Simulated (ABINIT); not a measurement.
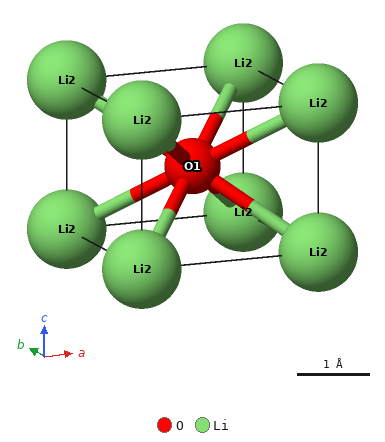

The structure as given in the input (ball-and-stick view of the cell of the calculation, seen slightly off an axis; atoms are numbered from 1 in the order of the input).

**LiO: geometry relaxation (part 1 of 3)**

- system: LiO (P4/mmm, 2 atoms in the cell)
- method: Kohn-Sham DFT of a periodic cell, PBE, JTH PAW PBE v2.0, no spin polarisation (ABINIT 10.8.3)

The structure derives from a Materials Project entry.

### Input
```
# Pseudopotentials
pp_dirpath "./"
pseudos "O.GGA_PBE-JTH.xml, Li.GGA_PBE-JTH.xml"

# Structure
acell 3*1.0
rprim
     5.0486036529     0.0000000000     0.0000000000
     0.0000000000     5.0486036529     0.0000000000
     0.0000000000     0.0000000000     4.0286731100
ntypat 2
znucl 8 3
natom 2
typat 1 2
chkprim 0
chksymtnons 0
tolsym 1.0e-6
xred
            1/2            1/2            1/2
            0.0            0.0            0.0

# Plane-wave basis
ecut 625.861884 eV
pawecutdg 45.0
pawxcdev 0
ecutsm 0.5

# k points
kptopt 1
ngkpt 8 8 9
nshiftk 1
shiftk 0.0 0.0 0.0

# Exchange and correlation
ixc 11

# Bands and occupations
nband 9
occopt 3
tsmear 0.00183747

# SCF cycle
nstep 80
tolvrs 1.0e-10

# Output
iomode 3
prteig 0
prtebands 0
prtwf 0
prtden 0

# Relaxation
ionmov 2
optcell 2
ntime 50
tolmxf 2.0e-5
dilatmx 1.08
```

Launched with:
```bash
abinit run.abi > log 2>&1
```

### The program's output
```
.Version 10.8.3 of ABINIT
 Symmetries : space group P4/m m m (#123); Bravais tP (primitive tetrag.)
================================================================================
 Values of the parameters that define the memory need of the present run
     intxc =       0    ionmov =       2      iscf =      17    lmnmax =       9
     lnmax =       5     mgfft =      24  mpssoang =       2    mqgrid =    3001
     natom =       2  nloc_mem =       2    nspden =       1   nspinor =       1
    nsppol =       1      nsym =      16    n1xccc =       1    ntypat =       2
    occopt =       3   xclevel =       2
       mpw =         696          nfft =       11520          nkpt =          75
 PAW method is used; the additional fine FFT grid is defined by:
   mgfftf=        36    nfftf =     38880
================================================================================
================================================================================

--------------------------------------------------------------------------------
------------- Echo of variables that govern the present computation ------------
--------------------------------------------------------------------------------
 -outvars: echo values of preprocessed input variables --------
            acell      1.0000000000E+00  1.0000000000E+00  1.0000000000E+00 Bohr
              amu      1.59994000E+01  6.94100000E+00
          chkprim           0
      chksymtnons           0
          dilatmx      1.08000000E+00
             ecut      2.30000000E+01 Hartree
           ecutsm      5.00000000E-01 Hartree
           ionmov           2
                       outvar_i_n : Printing only first  50 k-points.
              ixc          11
                       outvar_i_n : Printing only first  50 k-points.
         kptrlatt        8    0    0      0    8    0      0    0    9
          kptrlen      3.62580580E+01
            natom           2
            nband           9
            ngfft          24      24      20
          ngfftdg          36      36      30
             nkpt          75
            nstep          80
             nsym          16
            ntime          50
           ntypat           2
                       prtocc : prtvol=0, do not print more k-points.
           occopt           3
          optcell           2
        pawecutdg      4.50000000E+01 Hartree
         pawxcdev           0
           prtden           0
        prtebands           0
           prteig           0
            prtwf           0
            rprim      5.0486036529E+00  0.0000000000E+00  0.0000000000E+00
                       0.0000000000E+00  5.0486036529E+00  0.0000000000E+00
                       0.0000000000E+00  0.0000000000E+00  4.0286731100E+00
          spgroup         123
           tolmxf      2.00000000E-05
           tolsym      1.00000000E-06
           tolvrs      1.00000000E-10
           tsmear      1.83747000E-03 Hartree
            typat      1  2
           useylm           1
                       outvars : Printing only first  50 k-points.
           xangst      1.3358029991E+00  1.3358029991E+00  1.0659409993E+00
                       0.0000000000E+00  0.0000000000E+00  0.0000000000E+00
            xcart      2.5243018264E+00  2.5243018264E+00  2.0143365550E+00
                       0.0000000000E+00  0.0000000000E+00  0.0000000000E+00
             xred      5.0000000000E-01  5.0000000000E-01  5.0000000000E-01
                       0.0000000000E+00  0.0000000000E+00  0.0000000000E+00
            znucl        8.00000    3.00000

================================================================================

 chkinp: Checking input parameters for consistency.

================================================================================
== DATASET  1 ==================================================================

--- !DatasetInfo
iteration_state: {dtset: 1, }
dimensions: {natom: 2, nkpt: 75, mband: 9, nsppol: 1, nspinor: 1, nspden: 1, mpw: 696, }
cutoff_energies: {ecut:  23.0, pawecutdg:  45.0, }
electrons: {nelect:   9.00000000E+00, charge:   0.00000000E+00, occopt:   3.00000000E+00, tsmear:   1.83747000E-03, }
meta: {optdriver: 0, ionmov: 2, optcell: 2, iscf: 17, paral_kgb: 0, }
...

 Exchange-correlation functional for the present dataset will be:
  GGA: Perdew-Burke-Ernzerhof functional - ixc=11
  J.P.Perdew, K.Burke, M.Ernzerhof, PRL 77, 3865 (1996)

 Real(R)+Recip(G) space primitive vectors, cartesian coordinates (Bohr,Bohr^-1):
 R(1)=  5.0486037  0.0000000  0.0000000  G(1)=  0.1980746  0.0000000  0.0000000
 R(2)=  0.0000000  5.0486037  0.0000000  G(2)=  0.0000000  0.1980746  0.0000000
 R(3)=  0.0000000  0.0000000  4.0286731  G(3)=  0.0000000  0.0000000  0.2482207
 Unit cell volume ucvol=  1.0268443E+02 bohr^3
 Angles (23,13,12)=  9.00000000E+01  9.00000000E+01  9.00000000E+01 degrees

 Coarse grid specifications (used for wave-functions):

 getcut: wavevector=  0.0000  0.0000  0.0000  ngfft=  24  24  20
         ecut(hartree)=     26.827   => boxcut(ratio)=   2.03886

 Fine grid specifications (used for densities):

 getcut: wavevector=  0.0000  0.0000  0.0000  ngfft=  36  36  30
         ecut(hartree)=     52.488   => boxcut(ratio)=   2.18643

--- Pseudopotential description ------------------------------------------------
- pspini: atom type   1  psp file is ./O.GGA_PBE-JTH.xml
 Pseudopotential format is: paw10
 basis_size (lnmax)=  4 (lmn_size=  8), orbitals=   0   0   1   1
 Spheres core radius: rc_sph= 1.41465230
 Shapefunction is SIN type: shapef(r)=[sin(pi*r/rshp)/(pi*r/rshp)]**2
 Radius for shape functions =  1.20231231
 Compensation charge density is not taken into account in XC energy/potential

- pspini: atom type   2  psp file is ./Li.GGA_PBE-JTH.xml
 Pseudopotential format is: paw10
 basis_size (lnmax)=  5 (lmn_size=  9), orbitals=   0   0   0   1   1
 Spheres core radius: rc_sph= 1.60264751
 Shapefunction is BESSEL type: shapef(r,l)=aa(1,l)*jl(q(1,l)*r)+aa(2,l)*jl(q(2,l)*r)
 Radius for shape functions =  1.30023672
 Compensation charge density is not taken into account in XC energy/potential

   9.28352071E+01                                ecore*ucvol(ha*bohr**3)
--------------------------------------------------------------------------------

================================================================================

=== [ionmov= 2] Broyden-Fletcher-Goldfarb-Shanno method (forces)
================================================================================

--- Iteration: ( 1/50) Internal Cycle: (1/1)
--------------------------------------------------------------------------------

---SELF-CONSISTENT-FIELD CONVERGENCE--------------------------------------------

--- !BeginCycle
iteration_state: {dtset: 1, itime: 1, icycle: 1, }
solver: {iscf: 17, nstep: 80, nline: 4, wfoptalg: 10, }
tolerances: {tolvrs: 1.00E-10, }
...

     iter   Etot(hartree)      deltaE(h)  residm     nres2
 ETOT  1  -23.588380910731    -2.359E+01 1.619E+00 7.032E+00
 ETOT  2  -23.670586164064    -8.221E-02 4.611E-02 8.114E-01
 ETOT  3  -23.669718792814     8.674E-04 1.071E-02 7.000E-02
 ETOT  4  -23.669679445736     3.935E-05 3.524E-03 1.083E-02
 ETOT  5  -23.669693417533    -1.397E-05 8.279E-04 1.311E-04
 ETOT  6  -23.669693357163     6.037E-08 2.333E-04 2.733E-05
 ETOT  7  -23.669693412120    -5.496E-08 4.782E-04 4.825E-07
 ETOT  8  -23.669693412208    -8.798E-11 1.027E-03 4.165E-08
 ETOT  9  -23.669693412257    -4.890E-11 1.657E-04 3.647E-09
 ETOT 10  -23.669693412254     2.366E-12 4.041E-04 8.868E-11

 At SCF step   10       nres2   =  8.87E-11 < tolvrs=  1.00E-10 =>converged.

 Cartesian components of stress tensor (hartree/bohr^3)
  sigma(1 1)=  6.64291352E-05  sigma(3 2)=  0.00000000E+00
  sigma(2 2)=  6.64291352E-05  sigma(3 1)=  0.00000000E+00
  sigma(3 3)= -2.57692295E-05  sigma(2 1)=  0.00000000E+00

--- !ResultsGS
iteration_state: {dtset: 1, itime: 1, icycle: 1, }
comment   : Summary of ground state results
lattice_vectors:
- [  5.0486037,   0.0000000,   0.0000000, ]
- [  0.0000000,   5.0486037,   0.0000000, ]
- [  0.0000000,   0.0000000,   4.0286731, ]
lattice_lengths: [   5.04860,    5.04860,    4.02867, ]
lattice_angles: [ 90.000,  90.000,  90.000, ] # degrees, (23, 13, 12)
lattice_volume:   1.0268443E+02
convergence: {deltae:  2.366E-12, res2:  8.868E-11, residm:  4.041E-04, diffor: null, }
etotal    :  -2.36696934E+01
entropy   :   0.00000000E+00
fermie    :   5.91167892E-02
cartesian_stress_tensor: # hartree/bohr^3
- [  6.64291352E-05,   0.00000000E+00,   0.00000000E+00, ]
- [  0.00000000E+00,   6.64291352E-05,   0.00000000E+00, ]
- [  0.00000000E+00,   0.00000000E+00,  -2.57692295E-05, ]
pressure_GPa:  -1.0502E+00
xred      :
- [  5.0000E-01,   5.0000E-01,   5.0000E-01,  O]
- [  0.0000E+00,   0.0000E+00,   0.0000E+00, Li]
cartesian_forces: # hartree/bohr
- [ -0.00000000E+00,  -0.00000000E+00,  -0.00000000E+00, ]
- [ -0.00000000E+00,  -0.00000000E+00,  -0.00000000E+00, ]
force_length_stats: {min:   0.00000000E+00, max:   0.00000000E+00, mean:   0.00000000E+00, }
...

 Integrated electronic density in atomic spheres:
 ------------------------------------------------
 Atom  Sphere_radius  Integrated_density
    1        1.41465          4.41493498
    2        1.60265          2.09407031

---OUTPUT-----------------------------------------------------------------------

 Cartesian coordinates (xcart) [bohr]
  2.52430182645000E+00  2.52430182645000E+00  2.01433655500000E+00
  0.00000000000000E+00  0.00000000000000E+00  0.00000000000000E+00
 Reduced coordinates (xred)
  5.00000000000000E-01  5.00000000000000E-01  5.00000000000000E-01
  0.00000000000000E+00  0.00000000000000E+00  0.00000000000000E+00
 Cartesian forces (fcart) [Ha/bohr]; max,rms= 0.00000E+00 0.00000E+00 (free atoms)
 -0.00000000000000E+00 -0.00000000000000E+00 -0.00000000000000E+00
 -0.00000000000000E+00 -0.00000000000000E+00 -0.00000000000000E+00
 Gradient of E wrt nuclear positions in reduced coordinates (gred)
  0.00000000000000E+00  0.00000000000000E+00  0.00000000000000E+00
  0.00000000000000E+00  0.00000000000000E+00  0.00000000000000E+00
 Scale of Primitive Cell (acell) [bohr]
  1.00000000000000E+00  1.00000000000000E+00  1.00000000000000E+00
 Real space primitive translations (rprimd) [bohr]
  5.04860365290000E+00  0.00000000000000E+00  0.00000000000000E+00
  0.00000000000000E+00  5.04860365290000E+00  0.00000000000000E+00
  0.00000000000000E+00  0.00000000000000E+00  4.02867311000000E+00
 Unitary Cell Volume (ucvol) [Bohr^3]=  1.02684427040081E+02
 Angles (23,13,12)= [degrees]
  9.00000000000000E+01  9.00000000000000E+01  9.00000000000000E+01
 Lengths [Bohr]
  5.04860365290000E+00  5.04860365290000E+00  4.02867311000000E+00
 Stress tensor in cartesian coordinates (strten) [Ha/bohr^3]
  6.64291352153006E-05  0.00000000000000E+00  0.00000000000000E+00
  0.00000000000000E+00  6.64291352153040E-05  0.00000000000000E+00
  0.00000000000000E+00  0.00000000000000E+00 -2.57692295198772E-05
 Total energy (etotal) [Ha]= -2.36696934122543E+01

--- Iteration: ( 2/50) Internal Cycle: (1/1)
--------------------------------------------------------------------------------

---SELF-CONSISTENT-FIELD CONVERGENCE--------------------------------------------

--- !BeginCycle
iteration_state: {dtset: 1, itime: 2, icycle: 1, }
solver: {iscf: 17, nstep: 80, nline: 4, wfoptalg: 10, }
tolerances: {tolvrs: 1.00E-10, }
...

     iter   Etot(hartree)      deltaE(h)  residm     nres2
 ETOT  1  -23.669736951819    -2.367E+01 3.577E-03 2.140E-02
 ETOT  2  -23.669723226663     1.373E-05 7.341E-05 5.324E-03
 ETOT  3  -23.669717995152     5.232E-06 6.930E-06 2.024E-04
 ETOT  4  -23.669718176630    -1.815E-07 2.344E-05 1.489E-05
 ETOT  5  -23.669718186782    -1.015E-08 3.107E-06 4.152E-07
 ETOT  6  -23.669718188373    -1.591E-09 1.358E-05 4.419E-09
 ETOT  7  -23.669718188390    -1.720E-11 2.848E-06 3.662E-10
 ETOT  8  -23.669718188392    -2.370E-12 8.050E-06 1.757E-11

 At SCF step    8       nres2   =  1.76E-11 < tolvrs=  1.00E-10 =>converged.

 Cartesian components of stress tensor (hartree/bohr^3)
  sigma(1 1)=  4.64649178E-05  sigma(3 2)=  0.00000000E+00
  sigma(2 2)=  4.64649178E-05  sigma(3 1)=  0.00000000E+00
  sigma(3 3)= -1.69141960E-05  sigma(2 1)=  0.00000000E+00

--- !ResultsGS
iteration_state: {dtset: 1, itime: 2, icycle: 1, }
comment   : Summary of ground state results
lattice_vectors:
- [  5.0385424,   0.0000000,   0.0000000, ]
- [  0.0000000,   5.0385424,   0.0000000, ]
- [  0.0000000,   0.0000000,   4.0317876, ]
lattice_lengths: [   5.03854,    5.03854,    4.03179, ]
lattice_angles: [ 90.000,  90.000,  90.000, ] # degrees, (23, 13, 12)
lattice_volume:   1.0235463E+02
convergence: {deltae: -2.370E-12, res2:  1.757E-11, residm:  8.050E-06, diffor: null, }
etotal    :  -2.36697182E+01
entropy   :   0.00000000E+00
fermie    :   5.99269977E-02
cartesian_stress_tensor: # hartree/bohr^3
- [  4.64649178E-05,   0.00000000E+00,   0.00000000E+00, ]
- [  0.00000000E+00,   4.64649178E-05,   0.00000000E+00, ]
- [  0.00000000E+00,   0.00000000E+00,  -1.69141960E-05, ]
pressure_GPa:  -7.4549E-01
xred      :
- [  5.0000E-01,   5.0000E-01,   5.0000E-01,  O]
- [  0.0000E+00,   0.0000E+00,   0.0000E+00, Li]
cartesian_forces: # hartree/bohr
- [ -0.00000000E+00,  -0.00000000E+00,  -0.00000000E+00, ]
- [ -0.00000000E+00,  -0.00000000E+00,  -0.00000000E+00, ]
force_length_stats: {min:   0.00000000E+00, max:   0.00000000E+00, mean:   0.00000000E+00, }
...

 Integrated electronic density in atomic spheres:
 ------------------------------------------------
 Atom  Sphere_radius  Integrated_density
    1        1.41465          4.41112726
    2        1.60265          2.09625705

---OUTPUT-----------------------------------------------------------------------

 Cartesian coordinates (xcart) [bohr]
  2.51927121082940E+00  2.51927121082940E+00  2.01589379203048E+00
  0.00000000000000E+00  0.00000000000000E+00  0.00000000000000E+00
 Reduced coordinates (xred)
  5.00000000000000E-01  5.00000000000000E-01  5.00000000000000E-01
  0.00000000000000E+00  0.00000000000000E+00  0.00000000000000E+00
 Cartesian forces (fcart) [Ha/bohr]; max,rms= 0.00000E+00 0.00000E+00 (free atoms)
 -0.00000000000000E+00 -0.00000000000000E+00 -0.00000000000000E+00
 -0.00000000000000E+00 -0.00000000000000E+00 -0.00000000000000E+00
 Gradient of E wrt nuclear positions in reduced coordinates (gred)
  0.00000000000000E+00  0.00000000000000E+00  0.00000000000000E+00
  0.00000000000000E+00  0.00000000000000E+00  0.00000000000000E+00
 Scale of Primitive Cell (acell) [bohr]
  5.03854242165879E+00  5.03854242165879E+00  4.03178758406097E+00
 Real space primitive translations (rprimd) [bohr]
  5.03854242165879E+00  0.00000000000000E+00  0.00000000000000E+00
  0.00000000000000E+00  5.03854242165879E+00  0.00000000000000E+00
  0.00000000000000E+00  0.00000000000000E+00  4.03178758406097E+00
 Unitary Cell Volume (ucvol) [Bohr^3]=  1.02354627466666E+02
 Angles (23,13,12)= [degrees]
  9.00000000000000E+01  9.00000000000000E+01  9.00000000000000E+01
 Lengths [Bohr]
  5.03854242165879E+00  5.03854242165879E+00  4.03178758406097E+00
 Stress tensor in cartesian coordinates (strten) [Ha/bohr^3]
  4.64649177728226E-05  0.00000000000000E+00  0.00000000000000E+00
  0.00000000000000E+00  4.64649177728226E-05  0.00000000000000E+00
  0.00000000000000E+00  0.00000000000000E+00 -1.69141959707811E-05
 Total energy (etotal) [Ha]= -2.36697181883925E+01

 Difference of energy with previous step (new-old):
           Absolute (Ha)=-2.47761E-05
           Relative     =-1.04674E-06

--- Iteration: ( 3/50) Internal Cycle: (1/1)
--------------------------------------------------------------------------------

---SELF-CONSISTENT-FIELD CONVERGENCE--------------------------------------------

--- !BeginCycle
iteration_state: {dtset: 1, itime: 3, icycle: 1, }
solver: {iscf: 17, nstep: 80, nline: 4, wfoptalg: 10, }
tolerances: {tolvrs: 1.00E-10, }
...

     iter   Etot(hartree)      deltaE(h)  residm     nres2
 ETOT  1  -23.669841030877    -2.367E+01 4.864E-01 1.143E-01
 ETOT  2  -23.669767794394     7.324E-05 3.028E-05 2.831E-02
 ETOT  3  -23.669740263114     2.753E-05 5.635E-06 1.063E-03
 ETOT  4  -23.669741245138    -9.820E-07 7.406E-06 7.708E-05
 ETOT  5  -23.669741302796    -5.766E-08 2.927E-07 2.130E-06
 ETOT  6  -23.669741311080    -8.284E-09 6.784E-06 2.336E-08
 ETOT  7  -23.669741311162    -8.204E-11 1.712E-07 1.918E-09
 ETOT  8  -23.669741311172    -9.816E-12 7.066E-06 9.090E-11

 At SCF step    8       nres2   =  9.09E-11 < tolvrs=  1.00E-10 =>converged.

 Cartesian components of stress tensor (hartree/bohr^3)
  sigma(1 1)=  6.10302940E-07  sigma(3 2)=  0.00000000E+00
  sigma(2 2)=  6.10302940E-07  sigma(3 1)=  0.00000000E+00
  sigma(3 3)=  2.27168562E-06  sigma(2 1)=  0.00000000E+00
```

The PBE cell relaxation behind this (2 atoms in its input) needed 35 s (wall time) on one thread of Intel Xeon Platinum 8488C (Sapphire Rapids). The host was shared, so the time is rough.
